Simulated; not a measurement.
## Single-point calculation, with input and output: EuZn₂Ge₂ (part 1 of 2)

System: EuZn₂Ge₂ (I4/mmm, 25 atoms in the cell).
Method: DFT PBE, scalar-relativistic, plane waves, PAW, spin-polarised.

The structure derives from a Materials Project entry. It belongs to a series of runs on one base structure; here: all 5 sites taken by Eu. Figures and captions count atoms from 1; the log counts them from 0 in places.

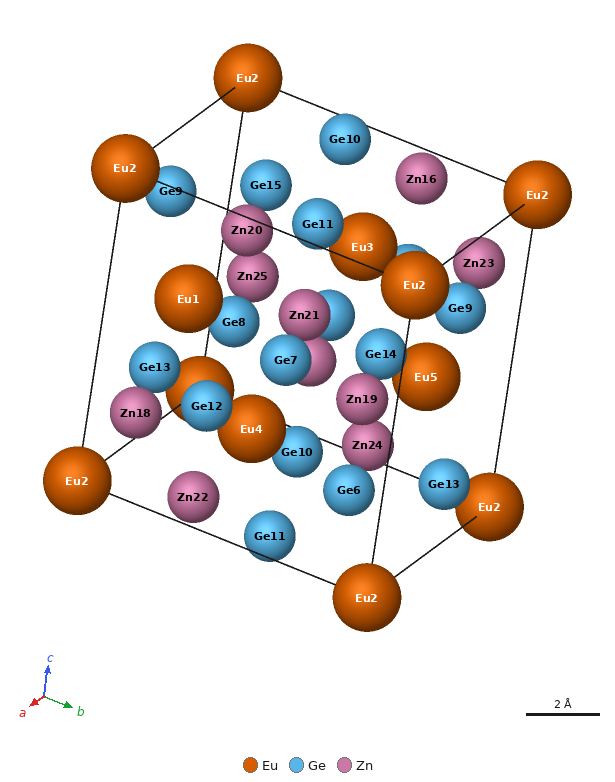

Fig. 1: The structure as given in the input (spheres-only view of the cell of the calculation, seen slightly off an axis; atoms are numbered from 1 in the order of the input). An atom can appear more than once, as a periodic image.

## Input
```yaml
crystal:
  lattice:
    - [6.435429032, -2.1451430107, -5.450539842]
    - [2.1451430107, 6.435429032, 5.450539842]
    - [-2.1451430107, -6.435429032, 5.450539842]
  atoms:
    - { symbol: Eu, position: [0.8, 0.2, 0.6], spin: 7.47 }
    - { symbol: Eu, position: [0.0, 0.0, 0.0], spin: 7.47 }
    - { symbol: Eu, position: [0.4, 0.6, 0.8], spin: 7.47 }
    - { symbol: Eu, position: [0.6, 0.4, 0.2], spin: 7.47 }
    - { symbol: Eu, position: [0.2, 0.8, 0.4], spin: 7.47 }
    - { symbol: Ge, position: [0.8, 0.8171814995, 0.2171814995] }
    - { symbol: Ge, position: [1.0, 0.6171814995, 0.6171814995] }
    - { symbol: Ge, position: [0.4, 0.2171814995, 0.4171814995] }
    - { symbol: Ge, position: [0.6, 0.0171814995, 0.8171814995] }
    - { symbol: Ge, position: [0.2, 0.4171814995, 0.0171814995] }
    - { symbol: Ge, position: [0.8, 0.5828185005, 0.9828185005] }
    - { symbol: Ge, position: [1.0, 0.3828185005, 0.3828185005] }
    - { symbol: Ge, position: [0.4, 0.9828185005, 0.1828185005] }
    - { symbol: Ge, position: [0.6, 0.7828185005, 0.5828185005] }
    - { symbol: Ge, position: [0.2, 0.1828185005, 0.7828185005] }
    - { symbol: Zn, position: [0.1, 0.65, 0.95] }
    - { symbol: Zn, position: [0.3, 0.45, 0.35] }
    - { symbol: Zn, position: [0.7, 0.05, 0.15] }
    - { symbol: Zn, position: [0.9, 0.85, 0.55] }
    - { symbol: Zn, position: [0.5, 0.25, 0.75] }
    - { symbol: Zn, position: [0.7, 0.55, 0.65] }
    - { symbol: Zn, position: [0.9, 0.35, 0.05] }
    - { symbol: Zn, position: [0.3, 0.95, 0.85] }
    - { symbol: Zn, position: [0.5, 0.75, 0.25] }
    - { symbol: Zn, position: [0.1, 0.15, 0.45] }
basis:
  ecutwfc: 420
kpoints:
  mp_grid: { grid: [4, 4, 4] }
hamiltonian:
  xc: pbe
scf:
  occupations: { method: gaussian, width: 0.05 }
  lower_state_search: "off"
output:
  forces: true
  stress: true
  eigenvalues: true
  populations: true
  write_density: true
  write_potential: true
  elf: true
  volumetric_format: npy
magnetization:
  spin_polarized: true
```

Hardware: 8 threads of Intel Xeon @ 2.50GHz (Skylake/Cascade Lake), 32 GiB of memory available, shared host.

Run as:
```bash
dft run input.yaml --threads 8 --pin off --max-ram 14336MiB --backend cpu --events-out ev --progress --plain --runs-dir out
```

## Output
```
Eu: projections on atomic orbitals take those of the free atom [Kr 4d10] 4f7 5s2 5p6 5d0 6s2, of charge +0.00 (hamiltonian.pseudopotentials.projection_atoms); the dataset's partial waves leave at most 1.0e-3 of an orbital's norm unspanned inside its sphere
Engine: dft, x86_64-unknown-linux-gnu
Pseudopotentials: kind: paw
Pseudopotential: Eu, paw, valence charge 17, recommended cutoff 420 eV (normal), Eu.paw
Pseudopotential: Ge, paw, valence charge 14, recommended cutoff 420 eV (normal), Ge.paw
Pseudopotential: Zn, paw, valence charge 12, recommended cutoff 420 eV (normal), Zn.paw
Functional definition: PBE
  parameter kappa = 0.804
  parameter beta = 0.06672455060314922
  exchange = pbe_x(kappa = kappa, mu = beta*pi^2/3)
  correlation = pbe_c(beta = beta)
Crystal: 25 atoms, lattice volume = 501.628 Å³
Basis set: ecut = 420 eV, 9791 PW (Γ), exchange–correlation on 120×120×120 points (8 copies of the dense FFT grid, shifted against one another)
Bands: 230, of which v1, the nominal top of the filled ones, is band 173 counted from 1 (172 counted from 0)
Symmetry: 40 space group operations
Space group: I4/mmm (ITA 139), of the structure as read, at distance tolerance 7.9e-5 Å
Magnetic group: BNS 139.531 (UNI 1191), of the structure as read, at distance tolerance 7.9e-5 Å
k-points: 14 of 64
Non-local potential: Eu, projectors of the file, l = 0: 3, l = 1: 2, l = 2: 2, l = 3: 3
Non-local potential: Ge, projectors of the file, l = 0: 2, l = 1: 2, l = 2: 3, l = 3: 1
Non-local potential: Zn, projectors of the file, l = 0: 2, l = 1: 2, l = 2: 3, l = 3: 1
PAW form: soft (Blöchl's): semilocal exchange-correlation on the pseudo side does not see the compensation charge
PAW one-centre angular grid: Eu, 590 points (default); XC on 64 Gauss nodes
PAW one-centre angular grid: Ge, 590 points (default); XC on 64 Gauss nodes
PAW one-centre angular grid: Zn, 590 points (default); XC on 64 Gauss nodes
Initial density: superposition of atomic densities (chi_scale 0.1, normalization cell)
Starting moments: Σ|m| = 37.35 μB on 5 of 25 sites
Initial wavefunctions: pseudopotential atomic-orbital guess
Functional: x = pbe(κ = 0.804, μ = 0.2195149727645171), c = pbe(β = 0.06672455060314922)
SCF iter   1: F=—  HF=-119977.438442 eV  |F-HF|=—  |Δ(HF+E_count)|=         —  Δρ=1.96e-1 (↑1.96e-1 ↓1.45e-1)  dr2=3.61e1  dr2_m=1.31e2  M=37.107 μB ∫|m|=38.040 μB  β_m=1.00  ethr=3.10e-3  ⟨swp⟩=6.0  Hψ=24913  notcnv=0  defer=22
preconditioner: auto → Kerker (q_TF=auto, 2.563 Å⁻¹)  [metal: Δε(μ)=0.006 eV  Ē_g=14.349 eV  σ=0.050 eV  W_gap=0.07  n_scr=144 (ndim 8)  ℏωp=30.3 eV  f_vac=0.000  D(μ)=7.99/eV (n_scr^D=42)]
spin=Collinear: Kerker preconditioning applied to the charge; magnetization (m = ρ↑ − ρ↓) channel mixes plain (no charge-response kernel on spin).
SCF iter   2: F=—  HF=-119944.377641 eV  |F-HF|=—  |Δ(HF+E_count)|=    3.31e1  Δρ=3.33e-2 (↑3.33e-2 ↓2.07e-2)  dr2=8.91e0  dr2_m=2.54e0  M=36.079 μB ∫|m|=36.743 μB  β_m=1.00  ethr=3.10e-3  ⟨swp⟩=3.5  Hψ=16002  notcnv=0  defer=928
SCF iter   3: F=—  HF=-119953.711991 eV  |F-HF|=—  |Δ(HF+E_count)|=    9.33e0  Δρ=8.71e-3 (↑8.71e-3 ↓8.08e-3)  dr2=3.00e0  dr2_m=1.93e-2  M=35.444 μB ∫|m|=36.065 μB  β_m=0.30  ethr=2.58e-3  ⟨swp⟩=3.8  Hψ=10747  notcnv=0  defer=961
SCF iter   4: F=—  HF=-119968.166193 eV  |F-HF|=—  |Δ(HF+E_count)|=    1.45e1  Δρ=4.70e-3 (↑2.33e-3 ↓4.70e-3)  dr2=8.41e-2  dr2_m=3.56e-2  M=35.206 μB ∫|m|=35.861 μB  β_m=0.30  ethr=8.70e-4  ⟨swp⟩=3.9  Hψ=11727  notcnv=0  defer=959
SCF iter   5: F=—  HF=-119976.083990 eV  |F-HF|=—  |Δ(HF+E_count)|=    7.92e0  Δρ=6.03e-3 (↑6.03e-3 ↓5.46e-3)  dr2=9.50e-2  dr2_m=1.20e-1  M=34.975 μB ∫|m|=35.632 μB  β_m=0.30  ethr=2.44e-5  ⟨swp⟩=4.0  Hψ=15678  notcnv=0  defer=965
SCF iter   6: F=—  HF=-119979.792475 eV  |F-HF|=—  |Δ(HF+E_count)|=    3.71e0  Δρ=4.88e-3 (↑2.97e-3 ↓4.88e-3)  dr2=6.86e-2  dr2_m=5.73e-2  M=35.136 μB ∫|m|=35.758 μB  β_m=1.00  ethr=2.44e-5  ⟨swp⟩=3.2  Hψ=12324  notcnv=0  defer=965
SCF iter   7: F=—  HF=-119981.460283 eV  |F-HF|=—  |Δ(HF+E_count)|=    1.67e0  Δρ=3.95e-3 (↑3.95e-3 ↓1.30e-3)  dr2=4.62e-2  dr2_m=2.96e-2  M=34.868 μB ∫|m|=35.515 μB  β_m=0.30  ethr=1.99e-5  ⟨swp⟩=3.8  Hψ=12530  notcnv=0  defer=960
SCF iter   8: F=—  HF=-119981.993716 eV  |F-HF|=—  |Δ(HF+E_count)|=   5.33e-1  Δρ=3.77e-3 (↑3.77e-3 ↓1.31e-3)  dr2=8.91e-2  dr2_m=1.27e-2  M=35.170 μB ∫|m|=35.781 μB  β_m=1.00  ethr=1.34e-5  ⟨swp⟩=2.9  Hψ=12069  notcnv=0  defer=958
SCF iter   9: F=—  HF=-119982.270147 eV  |F-HF|=—  |Δ(HF+E_count)|=   2.76e-1  Δρ=2.67e-3 (↑2.67e-3 ↓5.74e-4)  dr2=2.43e-2  dr2_m=1.10e-2  M=34.929 μB ∫|m|=35.566 μB  β_m=0.30  ethr=1.34e-5  ⟨swp⟩=3.4  Hψ=11711  notcnv=0  defer=958
SCF iter  10: F=—  HF=-119982.392201 eV  |F-HF|=—  |Δ(HF+E_count)|=   1.22e-1  Δρ=2.50e-3 (↑2.50e-3 ↓3.42e-4)  dr2=2.76e-2  dr2_m=7.40e-3  M=34.925 μB ∫|m|=35.564 μB  β_m=0.30  ethr=7.05e-6  ⟨swp⟩=2.2  Hψ=9333  notcnv=0  defer=958
SCF iter  11: F=—  HF=-119982.450312 eV  |F-HF|=—  |Δ(HF+E_count)|=   5.81e-2  Δρ=3.77e-4 (↑3.77e-4 ↓2.83e-4)  dr2=2.89e-4  dr2_m=4.65e-4  M=35.028 μB ∫|m|=35.656 μB  β_m=1.00  ethr=7.05e-6  ⟨swp⟩=2.8  Hψ=9266  notcnv=0  defer=958
SCF iter  12: F=—  HF=-119982.480898 eV  |F-HF|=—  |Δ(HF+E_count)|=   3.06e-2  Δρ=1.07e-4 (↑7.70e-5 ↓1.07e-4)  dr2=7.94e-5  dr2_m=2.65e-5  M=35.026 μB ∫|m|=35.657 μB  β_m=1.00  ethr=8.37e-8  ⟨swp⟩=2.5  Hψ=11724  notcnv=0  defer=958
SCF iter  13: F=—  HF=-119982.498518 eV  |F-HF|=—  |Δ(HF+E_count)|=   1.76e-2  Δρ=5.99e-4 (↑5.99e-4 ↓6.42e-5)  dr2=1.50e-3  dr2_m=4.90e-4  M=34.997 μB ∫|m|=35.632 μB  β_m=0.30  ethr=2.30e-8  ⟨swp⟩=3.0  Hψ=13233  notcnv=0  defer=958
SCF iter  14: F=—  HF=-119982.506355 eV  |F-HF|=—  |Δ(HF+E_count)|=   7.84e-3  Δρ=6.66e-5 (↑6.66e-5 ↓5.52e-5)  dr2=2.12e-5  dr2_m=1.23e-5  M=35.023 μB ∫|m|=35.654 μB  β_m=0.30  ethr=2.30e-8  ⟨swp⟩=2.5  Hψ=10434  notcnv=0  defer=958
Mixer restart at iter 14: flushing history
spin-set hold released at iteration 14 (settled: charge residual and site-moment steps within their bounds): the magnetisation degrees of freedom join the quasi-Newton model from the next iteration; the mixer history was flushed
SCF iter  15: F=—  HF=-119982.510442 eV  |F-HF|=—  |Δ(HF+E_count)|=   4.09e-3  Δρ=1.01e-4 (↑1.01e-4 ↓6.20e-5)  dr2=1.32e-5  dr2_m=2.92e-5  M=35.018 μB ∫|m|=35.650 μB  β_m=0.59  ethr=6.14e-9  ⟨swp⟩=2.5  Hψ=10672  notcnv=0  defer=958
SCF iter  16: F=—  HF=-119982.514766 eV  |F-HF|=—  |Δ(HF+E_count)|=   4.32e-3  Δρ=5.47e-4 (↑5.47e-4 ↓6.06e-5)  dr2=1.68e-3  dr2_m=3.04e-4  M=35.043 μB ∫|m|=35.672 μB  β_m=0.42  ethr=3.84e-9  ⟨swp⟩=3.5  Hψ=15237  notcnv=0  defer=958
SCF iter  17: F=—  HF=-119982.514618 eV  |F-HF|=—  |Δ(HF+E_count)|=   1.48e-4  Δρ=1.42e-4 (↑1.42e-4 ↓4.73e-5)  dr2=5.13e-5  dr2_m=4.01e-5  M=35.015 μB ∫|m|=35.648 μB  β_m=0.69  ethr=3.84e-9  ⟨swp⟩=2.9  Hψ=11497  notcnv=0  defer=958
SCF iter  18: F=—  HF=-119982.514642 eV  |F-HF|=—  |Δ(HF+E_count)|=   2.34e-5  Δρ=1.12e-4 (↑1.12e-4 ↓1.63e-5)  dr2=4.98e-5  dr2_m=1.81e-5  M=35.015 μB ∫|m|=35.648 μB  β_m=0.84  ethr=3.84e-9  ⟨swp⟩=2.0  Hψ=7048  notcnv=0  defer=958
SCF iter  19: F=—  HF=-119982.514637 eV  |F-HF|=—  |Δ(HF+E_count)|=   4.26e-6  Δρ=1.66e-6 (↑1.66e-6 ↓1.56e-6)  dr2=2.61e-8  dr2_m=4.70e-9  M=35.020 μB ∫|m|=35.651 μB  β_m=0.92  ethr=3.84e-9  ⟨swp⟩=2.0  Hψ=8055  notcnv=0  defer=958
SCF iter  20: F=—  HF=-119982.514637 eV  |F-HF|=—  |Δ(HF+E_count)|=   2.91e-8  Δρ=5.03e-6 (↑5.03e-6 ↓7.77e-7)  dr2=1.56e-7  dr2_m=2.45e-8  M=35.020 μB ∫|m|=35.652 μB  β_m=0.92  ethr=7.55e-12  ⟨swp⟩=2.7  Hψ=10850  notcnv=0  defer=958
SCF iter  21: F=-119982.514637 eV  HF=-119982.514637 eV  |F-HF|=1.70e-9  |Δ(HF+E_count)|=   1.22e-8  Δρ=4.40e-7 (↑4.40e-7 ↓2.86e-7)  dr2=1.68e-9  dr2_m=1.71e-10  M=35.020 μB ∫|m|=35.652 μB  ethr=7.55e-12  ⟨swp⟩=14.2  Hψ=50707  notcnv=0
SCF 1 converged in 21 iterations: F = -119982.514637 eV  dr2 = 1.68e-9
  greatest PAW one-centre occupation: 0.999 electrons in one spin orbital (limit 2), on the Eu atom at site 4 (counted from 0), in its partial waves of l = 0
```

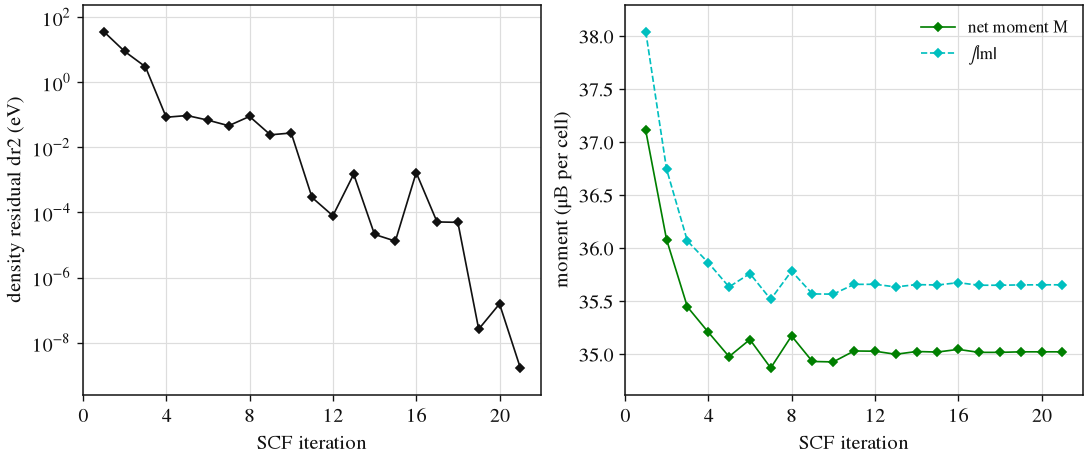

Fig. 2: Convergence of the self-consistent field: density residual dr2 and magnetic moment against the SCF iteration. The residual falls unevenly and jumps up by a factor of two or more 3 times on the way down. The net moment goes from 37.1 to 35.0 μB per cell.

```
SCF converged after 21 iterations
Magnetization: 35.0197 μB (190.0098 up, 154.9902 down)
Absolute magnetization: 35.6829 μB (∫|ρ↑−ρ↓|, with the PAW one-centre terms)
Spin contamination: 0.3633 ħ² per cell (⟨S²⟩ above its minimum at these occupations)
Per-site moments (μB) at R_I (Å): [(6.79840773120859, 1.357810671218397), (6.7984077312085915, 1.357810671218397), (6.7984077312085915, 1.3578106712183968), (6.7984077312085915, 1.3578106712183968), (6.798407731208592, 1.3578106712183968), (-0.012763945744534566, 1.053859012420588), (-0.012763945744534074, 1.053859012420588), (-0.012763945744534178, 1.0538590124205875), (-0.01276394574453457, 1.053859012420588), (-0.012763945744534448, 1.0538590124205875), (-0.012763945744534712, 1.053859012420588), (-0.0127639457445349, 1.053859012420588), (-0.012763945744534478, 1.0538590124205875), (-0.012763945744534386, 1.053859012420588), (-0.012763945744534788, 1.0538590124205875), (-0.0007499846950856436, 1.0675665573187363), (-0.0007499846950862748, 1.0675665573187363), (-0.0007499846950849849, 1.0675665573187363), (-0.0007499846950869745, 1.0675665573187363), (-0.0007499846950856722, 1.0675665573187363), (-0.0007499846950847486, 1.0675665573187363), (-0.0007499846950857836, 1.0675665573187363), (-0.0007499846950842733, 1.0675665573187363), (-0.0007499846950858895, 1.0675665573187363), (-0.0007499846950854663, 1.0675665573187365)]
Free energy (F): -119982.514637 eV
Harris-Foulkes:  -119982.514637 eV  (|F-HF|=1.70e-9)
Internal energy: -119982.494786 eV  (E = F + TS)
E sigma→0 (E₀):  -119982.504712 eV
Entropy (-TS):   -0.019852 eV (-0.794 meV/atom)
Fermi energy:    11.564559 eV
--- Per-component energies (eV) ---
  E_band       = -556.606117
  E_kinetic    = 4196.751993
  E_local      = -47520.677979  (includes V_loc(G=0)·N_el)
  E_nonlocal   = 12633.860695
  E_hartree    = 20236.486375
  E_xc         = -3030.938708
  E_vxc        = -2202.554883  (∫ρ·V_xc dr)
  E_paw        = -70373.020654  (= ΣΔE_a)
  E_vpaw       = -8136.965417  (= ΣTr[D̂ρ^β])
  E_aug_tail   = -0.000658  (compensation charges beyond the density's cutoff)
  E_ewald      = -36124.955850
  E_smearing   = -0.019852  (= −TS)
  E_closure    = 0.000000  (closes the sum)
  Σ components = -119982.514637   (vs F -119982.514637, Δ=0.00e0)
--- Forces (eV/Å), atoms counted from 1 ---
  atom   1  Eu    -0.00000000    -0.00000000     0.00000000
  atom   2  Eu    -0.00000000     0.00000000     0.00000000
  atom   3  Eu    -0.00000000     0.00000000    -0.00000000
  atom   4  Eu     0.00000000    -0.00000000     0.00000000
  atom   5  Eu     0.00000000     0.00000000     0.00000000
  atom   6  Ge    -0.00000000    -0.00000000     0.00472302
  atom   7  Ge    -0.00000000    -0.00000000     0.00472302
  atom   8  Ge    -0.00000000    -0.00000000     0.00472302
  atom   9  Ge    -0.00000000    -0.00000000     0.00472302
  atom  10  Ge    -0.00000000    -0.00000000     0.00472302
  atom  11  Ge     0.00000000     0.00000000    -0.00472302
  atom  12  Ge     0.00000000     0.00000000    -0.00472302
  atom  13  Ge     0.00000000     0.00000000    -0.00472302
  atom  14  Ge     0.00000000     0.00000000    -0.00472302
  atom  15  Ge     0.00000000     0.00000000    -0.00472302
  atom  16  Zn    -0.00000000     0.00000000     0.00000000
  atom  17  Zn    -0.00000000     0.00000000     0.00000000
  atom  18  Zn    -0.00000000     0.00000000     0.00000000
  atom  19  Zn    -0.00000000     0.00000000     0.00000000
  atom  20  Zn    -0.00000000     0.00000000     0.00000000
  atom  21  Zn     0.00000000    -0.00000000    -0.00000000
  atom  22  Zn     0.00000000    -0.00000000    -0.00000000
  atom  23  Zn     0.00000000    -0.00000000    -0.00000000
  atom  24  Zn     0.00000000    -0.00000000    -0.00000000
  atom  25  Zn     0.00000000    -0.00000000    -0.00000000
  max |Σ_I F_I| component: 2.58e-17 eV/Å
--- Stress (GPa, compression-positive) ---
        0.053594      -0.000000      -0.000000
        0.000000       0.053594       0.000000
       -0.000000       0.000000      -0.106108
  P = ⅓ Tr σ = 0.0004 GPa (0.004 kbar)
--- Band table (eV; the first three rows and the last of 28) ---
  k-point 0 ↑: bands = ["-29.8963", "-29.8923", "-29.8923", "-29.8923", "-29.8923", "-13.1220", "-13.1218", "-13.1218", "-13.1218", "-13.1218", "-13.0562", "-13.0562", "-13.0562", "-13.0562", "-13.0533", "-13.0533", "-13.0533", "-13.0533", "-13.0527", "-13.0527", "-12.9893", "-12.9893", "-12.9893", "-12.9893", "-12.9891", "-12.9891", "-12.9868", "-12.9868", "-12.9868", "-12.9868", "-12.9755", "-12.9734", "-12.9734", "-12.9734", "-12.9734", "-12.9711", "-12.9711", "-12.9711", "-12.9711", "-12.9699",
      "-12.9685", "-12.9649", "-12.9649", "-12.9649", "-12.9649", "-12.9623", "-12.9623", "-12.9623", "-12.9623", "-12.9598", "-12.9546", "-12.9518", "-12.9518", "-12.9518", "-12.9518", "-8.7321", "-8.7321", "-8.7321", "-8.7321", "-8.7153", "-8.7021", "-8.7021", "-8.7021", "-8.7021", "-8.6501", "-8.6501", "-8.6501", "-8.6501", "-8.6253", "-8.6253", "0.1518", "1.5545", "1.5545", "1.5545", "1.5545", "2.3072", "2.3072", "2.3072", "2.3072", "2.7582",
      "3.6259", "3.6380", "3.7124", "3.7124", "3.7124", "3.7124", "3.7541", "3.7541", "3.8098", "3.8098", "3.8098", "3.8098", "3.8855", "3.8855", "3.8855", "3.8855", "3.9094", "3.9094", "3.9094", "3.9094", "3.9652", "3.9652", "3.9652", "3.9652", "3.9866", "3.9866", "3.9866", "3.9866", "4.0024", "4.0024", "4.0024", "4.0024", "4.0324", "4.0324", "4.0606", "4.0606", "4.0606", "4.0606", "4.0969", "4.1084",
      "4.1084", "4.1084", "4.1084", "4.1260", "4.1687", "4.1687", "4.1687", "4.1687", "4.3148", "4.9855", "5.9509", "6.0218", "6.0218", "6.0218", "6.0218", "8.3358", "8.3358", "8.3358", "8.3358", "8.3468", "8.3468", "8.3468", "8.3468", "9.0552", "9.0552", "9.0552", "9.0552", "9.2469", "9.2469", "10.0464", "10.0464", "10.0464", "10.0464", "10.6750", "10.6750", "10.7606", "11.0211", "11.0572", "11.0572", "11.0572",
      "11.0572", "11.0851", "11.0851", "11.0851", "11.0851", "11.1013", "11.1013", "11.1013", "11.1013", "11.1287", "11.1287", "11.1287", "11.1287", "11.1347", "11.1347", "11.1465", "11.1595", "11.1681", "11.1681", "11.1681", "11.1681", "11.1712", "11.1712", "11.1712", "11.1712", "11.2386", "11.2386", "11.2386", "11.2386", "11.7741", "11.7741", "11.8443", "12.2174", "12.2174", "12.2174", "12.2174", "12.7544", "12.7544", "12.7544", "12.7544",
      "12.9462", "12.9462", "12.9462", "12.9462", "13.2013", "13.5251", "14.3552", "14.6240", "14.6240", "14.6240", "14.6240", "15.2633", "15.2737", "15.2737", "15.2737", "15.2737", "15.6704", "15.6704", "15.6704", "15.6704", "16.0314", "16.0314", "16.0314", "16.0314", "16.0476", "16.0476", "16.5682", "16.5682", "16.5682", "16.5682"]
```

Time and hardware: the PBE single point behind this (25 atoms in its input) needed 2.1 min of wall time on 8 threads of Intel Xeon Platinum 8259CL (Skylake/Cascade Lake). The machine was shared with other jobs. The program was a development build.
